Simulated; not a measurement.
# TiC: pressure against volume, fitted and tested on a withheld row

The database entry behind the starting cell differs from later determinations by our own check (0.1 to 0.3 % short, probably kX units), so it need not match the best structure at ambient conditions.

System: TiC, 1 Ti and 1 C in the cell, space group Fm-3m. From the study “Grüneisen parameters and expansion of TiC (Fm-3m)”.

Method: DFT PBEsol, scalar-relativistic, plane waves, PAW. Settings shared by all rows: cutoff 420 eV, 16×16×16 k-mesh, Methfessel-Paxton occupations, smearing width 0.2 eV.

Each row is one run; the cell is scaled evenly and the fractional positions agree within 0.0002.

The table, with one value held back (times on 8 threads of Arm Neoverse V1, shared host):

```csv
volume (Å³/atom),pressure (GPa),time
9.5949,8.65,0.53 s
9.7433,?,0.53 s
10.04,-3.87,0.66 s
10.188,-7.45,0.54 s
10.386,-11.83,1.4 s
```

Choose a law, fit it, and give the withheld pressure (volume = 9.7433 Å³/atom).

**Law.** The bulk modulus is B = −dP/d ln V, and it changes with volume, so the pressure is fitted as a parabola in u = ln(V/10.04). In symbols, P = c0 + c1 u + c2 u², with pressure in GPa.

**Fit.** Least squares on 4 rows gives c0 = -3.8681, c1 = -252.539 and c2 = 518.621.

```csv
volume (Å³/atom),u,computed,fit,computed − fit
9.5949,-0.045345,8.65,8.650,0.000
10.04,0,-3.87,-3.868,-0.002
10.188,0.014633,-7.45,-7.453,0.003
10.386,0.033882,-11.83,-11.829,-0.001
```

At V = 10.04, where u = 0, the slope gives B = −dP/d ln V = 253 GPa. The fit crosses zero pressure at u = -0.0149, V = 9.892 Å³/atom.

**Prediction.** At volume = 9.7433 Å³/atom, u = -0.029997, so the law predicts 4.174 GPa. The computed value is 4.16 GPa, 0.014 below the prediction (0.3 % of it). The row lies between fitted rows, so this is an interpolation.

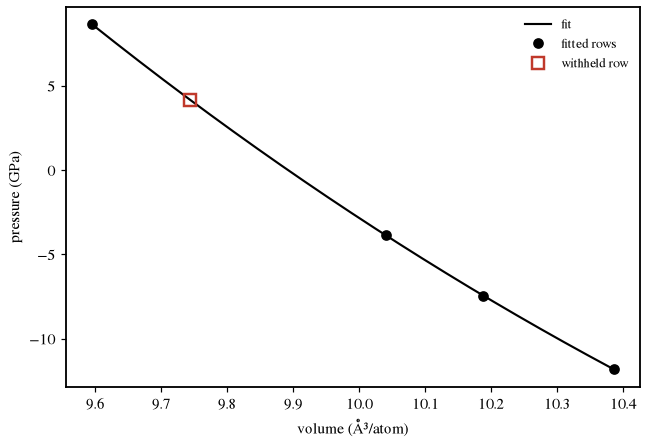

The rows, the fitted law and the withheld row.

[Logs are printed without paths, hosts, clocks, repeated set-up lines and the standing remarks that a program may print on its own settings, such as how far it seeks lower states.]

[Hosts, paths, dates, database ids (printed as entryN), source tags and the programs' standing remarks are cut or masked in the printed files.]

[A step with changed settings may run another functional than the one named; its input shows which.]
